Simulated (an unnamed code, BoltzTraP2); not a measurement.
# CuI (Marshite): gap and masses at several levels of theory

Wanted: gap, extrema and masses of CuI (Marshite) under several levels of theory at one cell.

Main program and level: unnamed code; DFT LDA, scalar-relativistic, plane waves, PAW, in the first sound run; inputs show where later runs differ.

The database entry behind the starting cell differs from later determinations by our own check (about 0.15 % long (mineral sample)), so it need not match the best structure at ambient conditions.

## 1. The starting structure

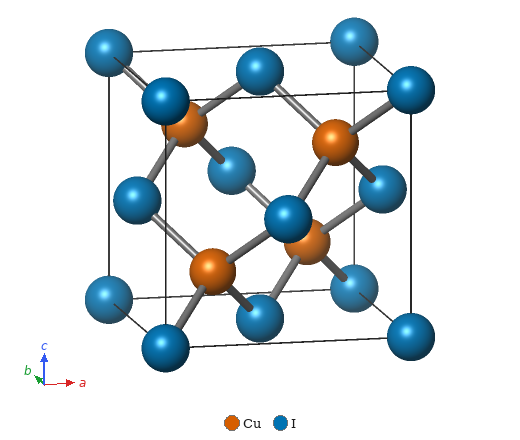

The starting structure, seen slightly off an axis (copper orange, iodine blue). This picture shows the conventional cell, with its axes. Bonds to atoms that aren't drawn are left out. Some periodic images of atoms are drawn too.

## 2. The cell as tabulated

The cell keeps its given size, so that the results do not carry the functional's error in volume. Symmetry or small forces leave the ions in place.

Input file input.yaml:

```yaml
crystal:
  lattice:
    - [0.0, 3.0315, 3.0315]
    - [3.0315, 0.0, 3.0315]
    - [3.0315, 3.0315, 0.0]
  atoms:
    - { symbol: Cu, position: [0.75, 0.75, 0.75] }
    - { symbol: I, position: [0.0, 0.0, 0.0] }
kpoints:
  mp_grid: { grid: [8, 8, 8] }
hamiltonian:
  xc: lda
scf:
  occupations: { method: gaussian, width: 0.02 }
output:
  forces: true
  stress: true
  eigenvalues: true
  populations: true
  write_density: true
  write_potential: true
  elf: true
  volumetric_format: npy
```

Command:

```
$ dft run input.yaml --threads 4 --pin off --max-ram 9216MiB --backend cpu --events-out ev --progress --plain --runs-dir out
```

Numbers of over 12 decimals in the logs are rounded to 6 here.

The program printed:

```text
Engine: dft, aarch64-unknown-linux-gnu
Pseudopotentials: kind: paw
Pseudopotential: Cu, paw, valence charge 19, recommended cutoff 420 eV (normal), Cu.paw
Pseudopotential: I, paw, valence charge 17, recommended cutoff 420 eV (normal), I.paw
Functional definition: SPW92
  exchange = slater_x
  correlation = pw_c
Crystal: 2 atoms, lattice volume = 55.719 Å³
Basis set: ecut = 420 eV, 1067 PW (Γ)
[...]
k-point 1: bands = [... 14 lower, 5.8588, 7.1112, 7.6547, 7.6547, 9.4465, 12.5130, 12.8640, 12.8640]
  k-point 2: bands = [... 14 lower, 5.8557, 6.4486, 7.3948, 7.3948, 9.9088, 13.1468, 13.2007, 13.2007]
  k-point 28: bands = [... 14 lower, 5.8179, 5.9466, 6.1155, 6.4702, 12.2280, 12.3594, 13.7111, 14.0811]
--- Löwdin populations: 2 sites ---
  site symbol       q [e]
     0     Cu     18.5628
     1      I     17.2554
  spilling = 0.005049 (of n_electrons = 36.000000)
[key lines of the parts left out:]
SCF converged after 6 iterations
Free energy (F): -13911.717197 eV
Fermi energy:    8.241886 eV
P = ⅓ Tr σ = -4.4241 GPa (-44.241 kbar)
```

It took 1.2 s on 4 threads of Arm Neoverse V2, shared host; peak memory 0.37 GiB.

Numbers from this step:

```
free energy                         : -13911.7172 eV
pressure                            : -4.424 GPa
energy per atom                     : -6955.8586 eV
volume per atom                     : 27.86 Å³
VBM k                               : 0, 0, 0
CBM k                               : 0, 0, 0
gap on the ground-state mesh        : 0.9378 eV
direct gap on the ground-state mesh : 0.9378 eV
```

At this level the gap is 0.94 eV on the k-mesh of the self-consistent run, which can miss the band edges.

## 3. Effective masses

The curvature is taken from levels at small steps around each extremum, in 13 directions and at two step lengths.

input.yaml, the sections that differ from step 2:

```yaml
scf:
  occupations: { method: gaussian, width: 0.01 }
  n_extra_bands: 8
output:
  eigenvalues: true
  eigenstates:
    kpoints:
      - [0.0, 0.0, 0.0]
      - [0.0, 0.003859826, 0.003859826]
      - [0.003859826, 0.0, 0.003859826]
      - [0.003859826, 0.003859826, 0.0]
      - [0.002729309, 0.002729309, 0.005458618]
      - [-0.002729309, 0.002729309, 0.0]
      - [0.002729309, 0.005458618, 0.002729309]
      - [-0.002729309, 0.0, 0.002729309]
      [... 98 more points cut here ...]
checkpoint:
  read: start.run
  write: ck
  compress: false
  write_wavefunctions: false
  write_every: 100000
# crystal, kpoints, hamiltonian: as in step 2
```

The program printed:

```text
[...]
Crystal: 2 atoms, lattice volume = 55.719 Å³
Basis set: ecut = 420 eV, 1067 PW (Γ)
Bands: 26, of which v1, the nominal top of the filled ones, is band 18 counted from 1 (17 counted from 0)
Symmetry: 24 space group operations
[...]
k-points: 29 of 512 (time reversal used)
[...]
--- Band table (eV; the first three rows and the last of 29) ---
  k-point 0: bands = [... 14 lower, 5.8649, 7.7726, 7.7726, 7.7726, 8.7105, 12.6457, 12.6457, 12.6457, ... 4 higher]
  k-point 1: bands = [... 14 lower, 5.8587, 7.1111, 7.6546, 7.6546, 9.4465, 12.5130, 12.8639, 12.8639, ... 4 higher]
  k-point 2: bands = [... 14 lower, 5.8556, 6.4485, 7.3947, 7.3947, 9.9088, 13.1467, 13.2007, 13.2007, ... 4 higher]
  k-point 28: bands = [... 14 lower, 5.8178, 5.9465, 6.1154, 6.4701, 12.2280, 12.3594, 13.7111, 14.0810, ... 4 higher]
[key lines of the parts left out:]
SCF converged after 3 iterations
Free energy (F): -13911.717197 eV
Fermi energy:    8.241638 eV
```

Wall time 3.7 s (4 threads); peak memory 0.36 GiB.

Numbers from this step:

```
gap                                 : 0.9379 eV
gap on the ground-state mesh        : 0.9379 eV
direct gap on the ground-state mesh : 0.9379 eV
least direct gap at the extrema     : 0.9379 eV
```

Principal masses from central differences at 0.008 and 0.03 1/Å; none where several bands meet, where no mass tensor could be fitted or where the gap at the point is too small for a parabola. Band extrema:

```
      band  point  k1  k2  k3  valleys in the zone  degeneracy  E - E_VBM (eV)  direct gap there (eV)  m1 (m_e)  m2 (m_e)  m3 (m_e)  DOS mass of one valley (m_e)  conductivity mass (m_e)  non-parabolicity (1/eV)
conduction      Γ   0   0   0                    1           1          0.9379                 0.9379      0.13      0.13      0.13                          0.13                     0.13                        -
   valence      Γ   0   0   0                    1           3               0                 0.9379         -         -         -                             -                        -                        -
```

The refined gap is 0.938 eV, within a few meV of the value on the ground-state mesh. The valence top is threefold here, which spin–orbit coupling would split.

## 4. Self-consistent run, PBE

This step: DFT PBE, scalar-relativistic, plane waves, PAW (unnamed code).

input.yaml, the sections that differ from step 3:

```yaml
hamiltonian:
  xc: pbe
scf:
  occupations: { method: gaussian, width: 0.01 }
output:
  forces: true
  stress: true
  eigenvalues: true
  populations: true
# crystal, kpoints: as in step 3
# checkpoint: removed
```

The program printed:

```text
[...]
Crystal: 2 atoms, lattice volume = 55.719 Å³
Basis set: ecut = 420 eV, 1067 PW (Γ), exchange–correlation on 60×60×60 points (8 copies of the dense FFT grid, shifted against one another)
Bands: 22, of which v1, the nominal top of the filled ones, is band 18 counted from 1 (17 counted from 0)
Symmetry: 24 space group operations
[...]
k-points: 29 of 512 (time reversal used)
[...]
k-point 1: bands = [... 14 lower, 6.3010, 7.5366, 8.0402, 8.0402, 9.9700, 12.9383, 13.2500, 13.2500]
  k-point 2: bands = [... 14 lower, 6.2981, 6.8846, 7.7853, 7.7853, 10.4107, 13.5877, 13.5877, 13.6261]
  k-point 28: bands = [... 14 lower, 6.2584, 6.3903, 6.5586, 6.9002, 12.6410, 12.8092, 14.1679, 14.5412]
--- Löwdin populations: 2 sites ---
  site symbol       q [e]
     0     Cu     18.5492
     1      I     17.2720
  spilling = 0.004965 (of n_electrons = 36.000000)
[key lines of the parts left out:]
SCF converged after 6 iterations
Free energy (F): -14138.365868 eV
Fermi energy:    8.716605 eV
P = ⅓ Tr σ = 0.3146 GPa (3.146 kbar)
```

The job ended after 1.6 s (4 threads; peak memory 0.37 GiB; 4.2 s of CPU time).

This step gave:

```yaml
free_energy: -14138.3659 eV
pressure: 0.3146 GPa
energy_per_atom: -7069.1829 eV
gap_on_the_ground_state_mesh: 1.121 eV
direct_gap_on_the_ground_state_mesh: 1.121 eV
```

For the gap on the ground-state mesh, step 2 gave 0.938 eV; this run, with PBE and smearing width 0.01 eV, gives 1.12 eV.

## 5. Effective masses, PBE

The geometry of step 3 again, with the functional changed.

input.yaml, the sections that differ from step 4:

```yaml
scf:
  occupations: { method: gaussian, width: 0.01 }
  n_extra_bands: 8
output:
  eigenvalues: true
  eigenstates:
    kpoints:
      - [0.0, 0.0, 0.0]
      - [0.0, 0.003859826, 0.003859826]
      - [0.003859826, 0.0, 0.003859826]
      - [0.003859826, 0.003859826, 0.0]
      - [0.002729309, 0.002729309, 0.005458618]
      - [-0.002729309, 0.002729309, 0.0]
      - [0.002729309, 0.005458618, 0.002729309]
      - [-0.002729309, 0.0, 0.002729309]
      [... 98 more points cut here ...]
checkpoint:
  read: start.run
  write: ck
  compress: false
  write_wavefunctions: false
  write_every: 100000
# crystal, kpoints, hamiltonian: as in step 4
```

Total energies of two functionals don't compare.

The program printed:

```text
Warning: checkpoint.read: basis.xc_grid differs: saved 2, current 1 (points along each axis for each point of the dense box; where the key is left out runs that use forces, runs that use the stress, dielectric runs by a finite field, finite-displacement phonons, runs of phonons.displacement_patterns under a GGA or a meta-GGA, phonons by method: dfpt, dielectric runs by the response, runs on support functions, runs on [...]
[...]
--- Band table (eV; the first three rows and the last of 29) ---
  k-point 0: bands = [... 14 lower, 6.3072, 8.1558, 8.1558, 8.1558, 9.2773, 13.0319, 13.0319, 13.0319, ... 4 higher]
  k-point 1: bands = [... 14 lower, 6.3010, 7.5366, 8.0402, 8.0402, 9.9700, 12.9382, 13.2500, 13.2500, ... 4 higher]
  k-point 2: bands = [... 14 lower, 6.2981, 6.8846, 7.7853, 7.7853, 10.4107, 13.5877, 13.5877, 13.6261, ... 4 higher]
  k-point 28: bands = [... 14 lower, 6.2583, 6.3903, 6.5586, 6.9002, 12.6410, 12.8091, 14.1679, 14.5411, ... 4 higher]
[key lines of the parts left out:]
SCF converged after 3 iterations
Free energy (F): -14138.365870 eV
Fermi energy:    8.716598 eV
```

Wall time 3.6 s (4 threads); peak memory 0.36 GiB.

This step gave:

```
gap                             : 1.121 eV
least direct gap at the extrema : 1.121 eV
```

Principal masses from central differences at 0.008 and 0.03 1/Å; none where several bands meet, where no mass tensor could be fitted or where the gap at the point is too small for a parabola. Band extrema:

```
      band  point  k1  k2  k3  valleys in the zone  degeneracy  E - E_VBM (eV)  direct gap there (eV)  m1 (m_e)  m2 (m_e)  m3 (m_e)  DOS mass of one valley (m_e)  conductivity mass (m_e)  non-parabolicity (1/eV)
conduction      Γ   0   0   0                    1           1           1.121                  1.121      0.15      0.15      0.15                          0.15                     0.15                        -
   valence      Γ   0   0   0                    1           3               0                  1.121         -         -         -                             -                        -                        -
```

The gap goes from 0.94 eV at the first level to 1.12 eV.

## 6. Ground state, PBEsol

The same cell under PBEsol, so that only the level of theory changes.

This step: DFT PBEsol, scalar-relativistic, plane waves, PAW (unnamed code).

input.yaml, the sections that differ from step 5:

```yaml
hamiltonian:
  xc: pbesol
scf:
  occupations: { method: gaussian, width: 0.01 }
output:
  forces: true
  stress: true
  eigenvalues: true
  populations: true
# crystal, kpoints: as in step 5
# checkpoint: removed
```

The program printed:

```text
[...]
Crystal: 2 atoms, lattice volume = 55.719 Å³
Basis set: ecut = 420 eV, 1067 PW (Γ), exchange–correlation on 60×60×60 points (8 copies of the dense FFT grid, shifted against one another)
Bands: 22, of which v1, the nominal top of the filled ones, is band 18 counted from 1 (17 counted from 0)
Symmetry: 24 space group operations
[...]
k-points: 29 of 512 (time reversal used)
[...]
k-point 1: bands = [... 14 lower, 6.1260, 7.3638, 7.8857, 7.8857, 9.7267, 12.7256, 13.0596, 13.0596]
  k-point 2: bands = [... 14 lower, 6.1229, 6.7106, 7.6281, 7.6281, 10.1779, 13.3844, 13.3967, 13.3967]
  k-point 28: bands = [... 14 lower, 6.0758, 6.2150, 6.3850, 6.7288, 12.4713, 12.5648, 13.9386, 14.2952]
--- Löwdin populations: 2 sites ---
  site symbol       q [e]
     0     Cu     18.5540
     1      I     17.2625
  spilling = 0.005097 (of n_electrons = 36.000000)
[key lines of the parts left out:]
SCF converged after 6 iterations
Free energy (F): -14021.260542 eV
Fermi energy:    8.506499 eV
P = ⅓ Tr σ = -2.5960 GPa (-25.960 kbar)
```

Run time: 1.2 s. Hardware: 4 threads; peak memory 0.37 GiB; 3.9 s of CPU time.

This step gave:

| Property | Result |
| --- | --- |
| free energy | -14021.2605 eV |
| pressure | -2.596 GPa |
| energy per atom | -7010.6303 eV |
| gap on the ground-state mesh | 1.007 eV |
| direct gap on the ground-state mesh | 1.007 eV |

Against step 4 (now PBEsol), the gap on the ground-state mesh goes from 1.12 to 1.01 eV.

## 7. Curvature at the band edges, PBEsol

The geometry of step 5 again, with the functional changed.

input.yaml, the sections that differ from step 6:

```yaml
scf:
  occupations: { method: gaussian, width: 0.01 }
  n_extra_bands: 8
output:
  eigenvalues: true
  eigenstates:
    kpoints:
      - [0.0, 0.0, 0.0]
      - [0.0, 0.003859826, 0.003859826]
      - [0.003859826, 0.0, 0.003859826]
      - [0.003859826, 0.003859826, 0.0]
      - [0.002729309, 0.002729309, 0.005458618]
      - [-0.002729309, 0.002729309, 0.0]
      - [0.002729309, 0.005458618, 0.002729309]
      - [-0.002729309, 0.0, 0.002729309]
      [... 98 more points cut here ...]
checkpoint:
  read: start.run
  write: ck
  compress: false
  write_wavefunctions: false
  write_every: 100000
# crystal, kpoints, hamiltonian: as in step 6
```

The program printed:

```text
[...]
Crystal: 2 atoms, lattice volume = 55.719 Å³
Basis set: ecut = 420 eV, 1067 PW (Γ)
Bands: 26, of which v1, the nominal top of the filled ones, is band 18 counted from 1 (17 counted from 0)
Symmetry: 24 space group operations
[...]
k-points: 29 of 512 (time reversal used)
[...]
--- Band table (eV; the first three rows and the last of 29) ---
  k-point 0: bands = [... 14 lower, 6.1322, 8.0027, 8.0027, 8.0027, 9.0099, 12.8403, 12.8403, 12.8403, ... 4 higher]
  k-point 1: bands = [... 14 lower, 6.1259, 7.3636, 7.8856, 7.8856, 9.7266, 12.7255, 13.0596, 13.0596, ... 4 higher]
  k-point 2: bands = [... 14 lower, 6.1227, 6.7105, 7.6280, 7.6280, 10.1778, 13.3842, 13.3967, 13.3967, ... 4 higher]
  k-point 28: bands = [... 14 lower, 6.0757, 6.2149, 6.3848, 6.7287, 12.4713, 12.5646, 13.9385, 14.2951, ... 4 higher]
[key lines of the parts left out:]
SCF converged after 3 iterations
Free energy (F): -14021.260542 eV
Fermi energy:    8.506381 eV
```

It took 3.6 s on 4 threads; peak memory 0.36 GiB.

This step gave:

```yaml
gap: 1.007 eV
least_direct_gap_at_the_extrema: 1.007 eV
```

Principal masses from central differences at 0.008 and 0.03 1/Å; none where several bands meet, where no mass tensor could be fitted or where the gap at the point is too small for a parabola. Band extrema:

```
      band  point  k1  k2  k3  valleys in the zone  degeneracy  E - E_VBM (eV)  direct gap there (eV)  m1 (m_e)  m2 (m_e)  m3 (m_e)  DOS mass of one valley (m_e)  conductivity mass (m_e)  non-parabolicity (1/eV)
conduction      Γ   0   0   0                    1           1           1.007                  1.007     0.138     0.138     0.138                         0.138                    0.138                        -
   valence      Γ   0   0   0                    1           3               0                  1.007         -         -         -                             -                        -                        -
```

The gap goes from 0.94 eV at the first level to 1.01 eV.

(Continued in part 2 of 2.)

[Launcher and loader lines and one remark on files are left out of these logs.]

[Logs are printed without paths, hosts, clocks, repeated set-up lines and the standing remarks that a program may print on its own settings, such as how far it seeks lower states.]

[Hosts, paths, dates, database ids (printed as entryN), source tags and the programs' standing remarks are cut or masked in the printed files.]
